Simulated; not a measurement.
**Geometry relaxation of PaSi$_{3}$ (part 1 of 3)**

System: PaSi$_{3}$ (Cmcm, 8 atoms in the cell).
Method: DFT PBE+U, scalar-relativistic, plane waves, PAW, Ueff = 3 eV on Pa f, spin-polarised.

The structure derives from a Materials Project entry. It belongs to a series of runs on one base structure; here: volume 18.133 Å³/atom. Figures and captions count atoms from 1; the log counts them from 0 in places.

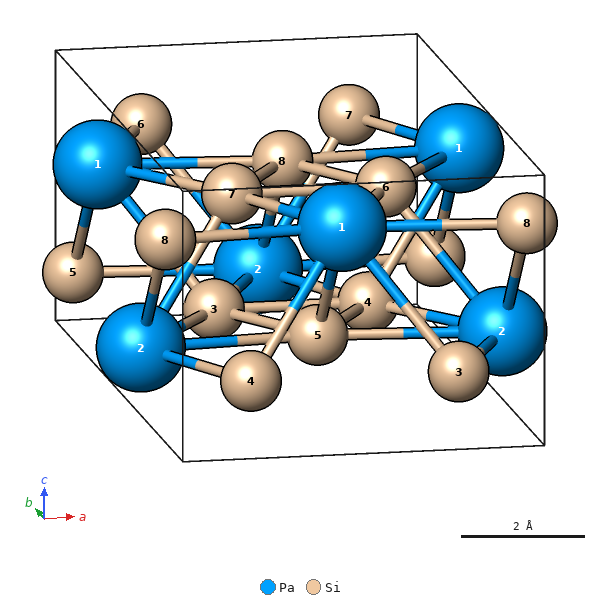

**Figure 1.** The starting structure (ball-and-stick view of the cell 2 times as large as that of the calculation, set on its symmetry axes, seen slightly off an axis; atoms are numbered from 1 in the order of the input).

## Key numbers

| quantity | value |
| --- | --- |
| outcome | converged |
| space group (tolerance 0.01 Å) | Cmcm (63) |
| electrons treated | 50 |
| free energy | −31108.9431 eV |
| Fermi energy | 13.589 eV |
| gap on the k-point mesh | none (metallic) |
| net moment of the cell | 1.60 μB |
| integrated absolute moment | 1.99 μB |
| pressure | −0.85 GPa |
| final volume | 145.07 Å³ |
| largest force (length of the vector) at the end | 0.004 eV/Å |
| final cell | a = 6.089 Å, b = 6.044 Å, c = 4.541 Å, α = 90.00°, β = 90.00°, γ = 119.75° |
| hardware | 8 threads of Arm Neoverse V1, 24 GiB of memory available, shared host |
| wall time | 47 s (CPU time 6 min) |
| peak memory | 1.2 GiB |

Spin–orbit coupling is left out, which matters for Pa.

## Input
```yaml
crystal:
  lattice:
    - [6.0855487706, 0.0247302567, 0.0]
    - [-3.0213573546, 5.2331444462, 0.0]
    - [0.0, 0.0, 4.5444835484]
  atoms:
    - { symbol: Pa, position: [0.3391122547, 0.6695561274, 0.75], spin: 0.91 }
    - { symbol: Pa, position: [0.6608877453, 0.3304438726, 0.25], spin: 0.91 }
    - { symbol: Si, position: [0.1388590248, 0.2822753968, 0.25] }
    - { symbol: Si, position: [0.1388590248, 0.856583628, 0.25] }
    - { symbol: Si, position: [0.7245095147, 0.8622547574, 0.25] }
    - { symbol: Si, position: [0.8611409752, 0.7177246032, 0.75] }
    - { symbol: Si, position: [0.8611409752, 0.143416372, 0.75] }
    - { symbol: Si, position: [0.2754904853, 0.1377452426, 0.75] }
basis:
  ecutwfc: 420
  ecutrho_ratio: 4
kpoints:
  mp_grid: { grid: [6, 6, 6] }
hamiltonian:
  xc: pbe
  hubbard:
    sites:
      - { species: Pa, l: f, u_eff: 3.0, starting_ns: start.occupation_matrices }
    ns_hold: { iters: 6 }
scf:
  occupations: { method: gaussian, width: 0.05 }
  lower_state_search: "off"
output:
  forces: true
  stress: true
  eigenvalues: true
  populations: true
magnetization:
  spin_polarized: true
relax:
  f_tol: 0.01
  max_steps: 40
  cell: { stress_tol: 0.1, fix: [volume] }
```

Launch command:
```bash
dft run input.yaml --threads 8 --pin off --max-ram 12288MiB --backend cpu --events-out ev --progress --plain --runs-dir out
```

## Log
```
Pa: projections on atomic orbitals take those of the free atom [Xe 4f14 5d10] 5f2 6s2 6p6 6d1 7s2, of charge +0.00 (hamiltonian.pseudopotentials.projection_atoms); the dataset's partial waves leave at most 6.5e-5 of an orbital's norm unspanned inside its sphere
Si: projections on atomic orbitals take those of the free atom [Ne] 3s2 3p2, of charge +0.00 (hamiltonian.pseudopotentials.projection_atoms); the dataset's partial waves leave at most 6.1e-8 of an orbital's norm unspanned inside its sphere
hamiltonian.hubbard.sites[].starting_ns: atoms 0, 1 take their starting occupation matrices from start.occupation_matrices, whose run converged (SHA-256 )
band count auto-derived: 43, from the close of a first SCF at 34 (N_el = 50.0; filled up to band 25; 34 by the electrons, moments and atoms)
Engine: dft, aarch64-unknown-linux-gnu
Pseudopotentials: kind: paw
Pseudopotential: Pa, paw, valence charge 13, recommended cutoff 420 eV (normal), Pa.paw
Pseudopotential: Si, paw, valence charge 4, recommended cutoff 420 eV (normal), Si.paw
Functional definition: PBE
  parameter kappa = 0.804
  parameter beta = 0.06672455060314922
  exchange = pbe_x(kappa = kappa, mu = beta*pi^2/3)
  correlation = pbe_c(beta = beta)
Crystal: 8 atoms, lattice volume = 145.066 Å³
Basis set: ecut = 420 eV, 2845 PW (Γ), exchange–correlation on 90×90×64 points (8 copies of the dense FFT grid, shifted against one another)
Bands: 34, of which v1, the nominal top of the filled ones, is band 25 counted from 1 (24 counted from 0)
Symmetry: 8 space group operations
Space group: Cmcm (ITA 63), of the structure as read, at distance tolerance 5.3e-5 Å
Magnetic group: BNS 63.457 (UNI 555), of the structure as read, at distance tolerance 5.3e-5 Å
k-points: 52 of 216
Non-local potential: Pa, projectors of the file, l = 0: 3, l = 1: 2, l = 2: 2, l = 3: 3
Non-local potential: Si, projectors of the file, l = 0: 2, l = 1: 2, l = 2: 2
PAW form: soft (Blöchl's): semilocal exchange-correlation on the pseudo side does not see the compensation charge
PAW one-centre angular grid: Pa, 590 points (default); XC on 64 Gauss nodes
PAW one-centre angular grid: Si, 110 points (default); XC on 64 Gauss nodes
Initial density: superposition of atomic densities (chi_scale 0.1, normalization cell)
Starting moments: Σ|m| = 1.82 μB on 2 of 8 sites
Initial wavefunctions: pseudopotential atomic-orbital guess
Functional: x = pbe(κ = 0.804, μ = 0.2195149727645171), c = pbe(β = 0.06672455060314922)
SCF iter   1: F=—  HF=-31109.411974 eV  |F-HF|=—  |Δ(HF+E_count)|=         —  Δρ=2.41e-2 (↑2.23e-2 ↓2.41e-2)  dr2=4.26e0  dr2_m=1.24e-1  M=1.197 μB ∫|m|=1.410 μB  β_m=0.30  ethr=3.10e-3  ⟨swp⟩=8.3  Hψ=19494  notcnv=0
preconditioner: auto → Kerker (q_TF=auto, 2.285 Å⁻¹)  [metal: Δε(μ)=0.004 eV  Ē_g=9.989 eV  σ=0.050 eV  W_gap=0.04  n_scr=26 (ndim 8)  ℏωp=20.9 eV  f_vac=0.000  D(μ)=6.01/eV (n_scr^D=44)]
spin=Collinear: Kerker preconditioning applied to the charge; magnetization (m = ρ↑ − ρ↓) channel mixes plain (no charge-response kernel on spin).
SCF iter   2: F=—  HF=-31108.936603 eV  |F-HF|=—  |Δ(HF+E_count)|=   4.75e-1  Δρ=1.65e-2 (↑1.58e-2 ↓1.65e-2)  dr2=9.74e-1  dr2_m=1.50e-1  M=1.480 μB ∫|m|=1.714 μB  β_m=1.00  ethr=3.10e-3  ⟨swp⟩=3.2  Hψ=6078  notcnv=0  defer=375
SCF iter   3: F=—  HF=-31108.862859 eV  |F-HF|=—  |Δ(HF+E_count)|=   7.37e-2  Δρ=9.26e-3 (↑9.26e-3 ↓5.95e-3)  dr2=1.85e-1  dr2_m=1.84e-2  M=1.555 μB ∫|m|=1.932 μB  β_m=1.00  ethr=1.95e-3  ⟨swp⟩=4.4  Hψ=5994  notcnv=0  defer=374
SCF iter   4: F=—  HF=-31108.870275 eV  |F-HF|=—  |Δ(HF+E_count)|=   7.42e-3  Δρ=1.14e-3 (↑9.33e-4 ↓1.14e-3)  dr2=3.72e-3  dr2_m=3.33e-4  M=1.560 μB ∫|m|=1.975 μB  β_m=1.00  ethr=3.70e-4  ⟨swp⟩=4.2  Hψ=7474  notcnv=0  defer=359
SCF iter   5: F=—  HF=-31108.903468 eV  |F-HF|=—  |Δ(HF+E_count)|=   3.32e-2  Δρ=9.24e-4 (↑9.24e-4 ↓8.03e-4)  dr2=1.54e-3  dr2_m=2.64e-4  M=1.585 μB ∫|m|=2.003 μB  β_m=1.00  ethr=7.45e-6  ⟨swp⟩=2.7  Hψ=5717  notcnv=0  defer=351
SCF iter   6: F=—  HF=-31108.921304 eV  |F-HF|=—  |Δ(HF+E_count)|=   1.78e-2  Δρ=4.22e-4 (↑3.42e-4 ↓4.22e-4)  dr2=1.48e-3  dr2_m=7.52e-6  M=1.590 μB ∫|m|=2.008 μB  β_m=1.00  ethr=3.07e-6  ⟨swp⟩=2.8  Hψ=6598  notcnv=0  defer=351
SCF iter   7: F=—  HF=-31108.931130 eV  |F-HF|=—  |Δ(HF+E_count)|=   9.83e-3  Δρ=5.72e-4 (↑5.72e-4 ↓1.52e-4)  dr2=4.73e-4  dr2_m=1.58e-4  M=1.617 μB ∫|m|=2.025 μB  β_m=1.00  ethr=2.97e-6  ⟨swp⟩=2.5  Hψ=5945  notcnv=0  defer=351
Mixer restart at iter 7: flushing history
SCF iter   8: F=—  HF=-31108.936477 eV  |F-HF|=—  |Δ(HF+E_count)|=         —  Δρ=7.71e-5 (↑7.71e-5 ↓3.96e-5)  dr2=2.33e-5  dr2_m=1.22e-6  M=1.619 μB ∫|m|=2.025 μB  β_m=1.00  ethr=9.45e-7  ⟨swp⟩=2.0  Hψ=5548  notcnv=0  defer=351
SCF iter   9: F=—  HF=-31108.939559 eV  |F-HF|=—  |Δ(HF+E_count)|=   3.08e-3  Δρ=8.18e-5 (↑8.18e-5 ↓2.67e-5)  dr2=2.00e-5  dr2_m=1.58e-6  M=1.622 μB ∫|m|=2.025 μB  β_m=1.00  ethr=4.66e-8  ⟨swp⟩=2.1  Hψ=6141  notcnv=0  defer=360
SCF iter  10: F=—  HF=-31108.941089 eV  |F-HF|=—  |Δ(HF+E_count)|=   1.53e-3  Δρ=1.46e-4 (↑1.46e-4 ↓7.58e-5)  dr2=1.23e-4  dr2_m=1.77e-6  M=1.620 μB ∫|m|=2.023 μB  β_m=0.30  ethr=4.00e-8  ⟨swp⟩=2.9  Hψ=6024  notcnv=0  defer=360
SCF iter  11: F=—  HF=-31108.941850 eV  |F-HF|=—  |Δ(HF+E_count)|=   7.61e-4  Δρ=4.87e-5 (↑4.87e-5 ↓1.82e-5)  dr2=2.91e-6  dr2_m=1.26e-6  M=1.624 μB ∫|m|=2.025 μB  β_m=1.00  ethr=4.00e-8  ⟨swp⟩=2.6  Hψ=5986  notcnv=0  defer=360
SCF iter  12: F=—  HF=-31108.942229 eV  |F-HF|=—  |Δ(HF+E_count)|=   3.79e-4  Δρ=1.70e-5 (↑1.70e-5 ↓7.35e-6)  dr2=4.82e-7  dr2_m=1.74e-7  M=1.625 μB ∫|m|=2.025 μB  β_m=1.00  ethr=5.83e-9  ⟨swp⟩=2.1  Hψ=5830  notcnv=0  defer=360
SCF iter  13: F=—  HF=-31108.942424 eV  |F-HF|=—  |Δ(HF+E_count)|=   1.95e-4  Δρ=1.85e-5 (↑1.85e-5 ↓5.20e-6)  dr2=6.20e-7  dr2_m=1.62e-7  M=1.626 μB ∫|m|=2.025 μB  β_m=0.30  ethr=9.63e-10  ⟨swp⟩=2.6  Hψ=5927  notcnv=0  defer=360
Mixer restart at iter 13: flushing history
spin-set hold released at iteration 13 (site moments contracting): the magnetisation degrees of freedom join the quasi-Newton model from the next iteration; the mixer history was flushed
SCF iter  14: F=—  HF=-31108.942524 eV  |F-HF|=—  |Δ(HF+E_count)|=   9.95e-5  Δρ=2.43e-5 (↑2.43e-5 ↓7.72e-6)  dr2=7.87e-7  dr2_m=3.16e-7  M=1.627 μB ∫|m|=2.026 μB  β_m=0.65  ethr=9.63e-10  ⟨swp⟩=2.2  Hψ=5840  notcnv=0  defer=360
SCF iter  15: F=—  HF=-31108.942623 eV  |F-HF|=—  |Δ(HF+E_count)|=   9.93e-5  Δρ=1.17e-5 (↑1.17e-5 ↓1.15e-5)  dr2=9.33e-8  dr2_m=1.70e-7  M=1.629 μB ∫|m|=2.026 μB  β_m=0.77  ethr=2.00e-10  ⟨swp⟩=13.5  Hψ=23828  notcnv=0
SCF iter  16: F=-31108.942624 eV  HF=-31108.942623 eV  |F-HF|=3.41e-8  |Δ(HF+E_count)|=   2.26e-7  Δρ=8.46e-6 (↑8.46e-6 ↓5.33e-6)  dr2=3.08e-8  dr2_m=6.05e-8  M=1.629 μB ∫|m|=2.026 μB  ethr=1.87e-10  ⟨swp⟩=4.3  Hψ=10866  notcnv=0
SCF 1, on 34 bands, converged in 16 iterations: F = -31108.942624 eV; the run's SCF on all bands comes behind
  greatest PAW one-centre occupation: 0.984 electrons in one spin orbital (limit 2), on the Pa atom at site 1 (counted from 0), in its partial waves of l = 0
Bands: 43, of which v1, the nominal top of the filled ones, is band 25 counted from 1 (24 counted from 0)
Initial density: handed on by an earlier stage of this run
Starting moments: Σ|m| = 1.82 μB on 2 of 8 sites; this step starts from the density that it was given
iter 1 solved again at ethr=2.17e-6 eV; its pass at ethr=3.10e-3 eV (dr2=1.08e-3 eV) is discarded
SCF iter   1: F=—  HF=-31108.942623 eV  |F-HF|=—  |Δ(HF+E_count)|=         —  Δρ=8.64e-6 (↑8.64e-6 ↓5.26e-6)  dr2=3.54e-8  dr2_m=6.09e-8  M=1.629 μB ∫|m|=2.026 μB  β_m=0.30  ethr=2.17e-6  ⟨swp⟩=2.6  Hψ=30550  notcnv=0
eigensolver tolerance schedule: the retry pair's looser diagonalisation over-reported the residual by 30655.70 of it (diagonalisation noise at an unbounded share of the residual, at the tolerance the schedule requests for it); recorded, not acted on — ethr = c·dr2/N_el stays at c = 1.0e-1
preconditioner: auto → Kerker (q_TF=auto, 2.285 Å⁻¹)  [metal: Δε(μ)=0.008 eV  Ē_g=10.322 eV  σ=0.050 eV  W_gap=0.08  n_scr=26 (ndim 8)  ℏωp=20.9 eV  f_vac=0.000  D(μ)=6.75/eV (n_scr^D=58)]
spin=Collinear: Kerker preconditioning applied to the charge; magnetization (m = ρ↑ − ρ↓) channel mixes plain (no charge-response kernel on spin).
iter 2 did not close the SCF: its close was put off for a magnetic moment that had not settled (scf_convergence_deferred on its scf_iter line)
SCF iter   2: F=-31108.942624 eV  HF=-31108.942624 eV  |F-HF|=2.88e-8  |Δ(HF+E_count)|=   5.90e-7  Δρ=6.61e-6 (↑6.61e-6 ↓4.64e-6)  dr2=1.54e-8  dr2_m=4.02e-8  M=1.629 μB ∫|m|=2.027 μB  β_m=0.65  ethr=7.08e-11  ⟨swp⟩=8.5  Hψ=21372  notcnv=0
iter 3 did not close the SCF: its close was put off for a magnetic moment that had not settled (scf_convergence_deferred on its scf_iter line)
SCF iter   3: F=-31108.942624 eV  HF=-31108.942624 eV  |F-HF|=8.59e-10  |Δ(HF+E_count)|=   6.26e-8  Δρ=2.80e-6 (↑2.80e-6 ↓1.40e-6)  dr2=8.40e-9  dr2_m=4.96e-9  M=1.630 μB ∫|m|=2.027 μB  β_m=0.68  ethr=3.09e-11  ⟨swp⟩=1.2  Hψ=12033  notcnv=0
SCF iter   4: F=-31108.942624 eV  HF=-31108.942624 eV  |F-HF|=5.20e-10  |Δ(HF+E_count)|=   7.03e-9  Δρ=6.13e-7 (↑5.12e-7 ↓6.13e-7)  dr2=1.34e-9  dr2_m=1.30e-10  M=1.630 μB ∫|m|=2.027 μB  ethr=1.68e-11  ⟨swp⟩=1.7  Hψ=12001  notcnv=0
SCF 2 converged in 4 iterations: F = -31108.942624 eV  dr2 = 1.34e-9
relax step   1: F+E_penalty+E_count = -31108.94262357 eV  Δ(F+E_penalty+E_count) = +0.000e0 eV  max|allowed force component| = 4.037e-2 eV/Å  Δτ_max = 0.0000 Å  P = -0.743 GPa  Ω = 145.066 Å³  fix = [volume]  reactions: volume -0.743 GPa  (20 SCF iters, dr2 threshold 1.00e-7 eV, accepted)
Initial wavefunctions: those handed on with the density
iter 1 solved again at ethr=1.33e-6 eV; its pass at ethr=3.10e-3 eV (dr2=6.67e-4 eV) is discarded
SCF iter   1: F=—  HF=-31108.943066 eV  |F-HF|=—  |Δ(HF+E_count)|=         —  Δρ=4.60e-4 (↑4.60e-4 ↓2.96e-4)  dr2=6.99e-4  dr2_m=1.07e-4  M=1.619 μB ∫|m|=2.026 μB  β_m=0.30  ethr=1.33e-6  ⟨swp⟩=2.1  Hψ=18991  notcnv=0
preconditioner: auto → Kerker (q_TF=auto, 2.285 Å⁻¹)  [metal: Δε(μ)=0.007 eV  Ē_g=10.328 eV  σ=0.050 eV  W_gap=0.07  n_scr=26 (ndim 8)  ℏωp=20.9 eV  f_vac=0.000  D(μ)=6.57/eV (n_scr^D=58)]
spin=Collinear: Kerker preconditioning applied to the charge; magnetization (m = ρ↑ − ρ↓) channel mixes plain (no charge-response kernel on spin).
SCF iter   2: F=—  HF=-31108.943054 eV  |F-HF|=—  |Δ(HF+E_count)|=   1.20e-5  Δρ=3.37e-4 (↑3.37e-4 ↓2.14e-4)  dr2=3.87e-4  dr2_m=5.60e-5  M=1.618 μB ∫|m|=2.025 μB  β_m=0.65  ethr=1.33e-6  ⟨swp⟩=1.0  Hψ=4472  notcnv=0
SCF iter   3: F=—  HF=-31108.943032 eV  |F-HF|=—  |Δ(HF+E_count)|=   2.25e-5  Δρ=2.81e-5 (↑2.81e-5 ↓1.81e-5)  dr2=3.42e-6  dr2_m=1.66e-7  M=1.616 μB ∫|m|=2.025 μB  β_m=0.62  ethr=7.73e-7  ⟨swp⟩=2.3  Hψ=6144  notcnv=0
SCF iter   4: F=—  HF=-31108.943031 eV  |F-HF|=—  |Δ(HF+E_count)|=   8.88e-7  Δρ=1.19e-5 (↑1.19e-5 ↓1.11e-5)  dr2=6.14e-7  dr2_m=3.78e-8  M=1.616 μB ∫|m|=2.025 μB  β_m=0.81  ethr=6.84e-9  ⟨swp⟩=2.3  Hψ=6867  notcnv=0
SCF iter   5: F=—  HF=-31108.943031 eV  |F-HF|=—  |Δ(HF+E_count)|=   3.54e-8  Δρ=1.82e-6 (↑1.80e-6 ↓1.82e-6)  dr2=3.46e-8  dr2_m=6.07e-10  M=1.616 μB ∫|m|=2.025 μB  β_m=0.88  ethr=1.23e-9  ⟨swp⟩=2.6  Hψ=6902  notcnv=0
SCF iter   6: F=—  HF=-31108.943031 eV  |F-HF|=—  |Δ(HF+E_count)|=   4.05e-9  Δρ=9.58e-7 (↑9.58e-7 ↓4.93e-7)  dr2=3.34e-9  dr2_m=2.23e-10  M=1.615 μB ∫|m|=2.025 μB  β_m=0.94  ethr=6.91e-11  ⟨swp⟩=2.3  Hψ=5900  notcnv=0
SCF iter   7: F=—  HF=-31108.943031 eV  |F-HF|=—  |Δ(HF+E_count)|=  2.91e-11  Δρ=1.48e-7 (↑1.48e-7 ↓8.80e-8)  dr2=9.04e-11  dr2_m=5.39e-12  M=1.615 μB ∫|m|=2.025 μB  β_m=0.94  ethr=6.69e-12  ⟨swp⟩=2.0  Hψ=12849  notcnv=0
Mixer restart at iter 7: flushing history
SCF iter   8: F=—  HF=-31108.943031 eV  |F-HF|=—  |Δ(HF+E_count)|=         —  Δρ=1.37e-7 (↑1.37e-7 ↓9.04e-8)  dr2=8.54e-11  dr2_m=4.41e-12  M=1.615 μB ∫|m|=2.025 μB  β_m=0.94  ethr=1.00e-12  ⟨swp⟩=1.0  Hψ=4472  notcnv=0
SCF iter   9: F=—  HF=-31108.943040 eV  |F-HF|=—  |Δ(HF+E_count)|=   9.41e-6  Δρ=4.15e-5 (↑4.15e-5 ↓1.29e-5)  dr2=1.95e-6  dr2_m=9.28e-7  M=1.613 μB ∫|m|=2.024 μB  β_m=0.97  ethr=1.00e-12  ⟨swp⟩=4.9  Hψ=13030  notcnv=0
SCF iter  10: F=—  HF=-31108.943042 eV  |F-HF|=—  |Δ(HF+E_count)|=   1.49e-6  Δρ=1.25e-5 (↑9.90e-6 ↓1.25e-5)  dr2=2.34e-7  dr2_m=1.37e-7  M=1.612 μB ∫|m|=2.023 μB  β_m=0.99  ethr=1.00e-12  ⟨swp⟩=4.1  Hψ=12254  notcnv=0
SCF iter  11: F=—  HF=-31108.943042 eV  |F-HF|=—  |Δ(HF+E_count)|=   4.16e-7  Δρ=1.02e-5 (↑1.02e-5 ↓3.77e-6)  dr2=1.24e-7  dr2_m=5.92e-8  M=1.611 μB ∫|m|=2.023 μB  β_m=0.99  ethr=1.00e-12  ⟨swp⟩=5.5  Hψ=17857  notcnv=0
SCF iter  12: F=-31108.943042 eV  HF=-31108.943042 eV  |F-HF|=1.29e-9  |Δ(HF+E_count)|=   6.79e-8  Δρ=1.58e-6 (↑1.58e-6 ↓1.08e-6)  dr2=1.41e-9  dr2_m=2.15e-9  M=1.611 μB ∫|m|=2.023 μB  ethr=1.00e-12  ⟨swp⟩=5.1  Hψ=15979  notcnv=0
SCF 3 converged in 12 iterations: F = -31108.943042 eV  dr2 = 1.41e-9
relax step   2: F+E_penalty+E_count = -31108.94304232 eV  Δ(F+E_penalty+E_count) = -4.187e-4 eV  max|allowed force component| = 1.472e-2 eV/Å  Δτ_max = 0.0054 Å  P = -0.821 GPa  Ω = 145.066 Å³  energy of the carried Pulay correction = +1.039e-17 eV  fix = [volume]  reactions: volume -0.821 GPa  (12 SCF iters, dr2 threshold 1.02e-7 eV, accepted)
iter 1 solved again at ethr=4.05e-7 eV; its pass at ethr=3.10e-3 eV (dr2=2.02e-4 eV) is discarded
```
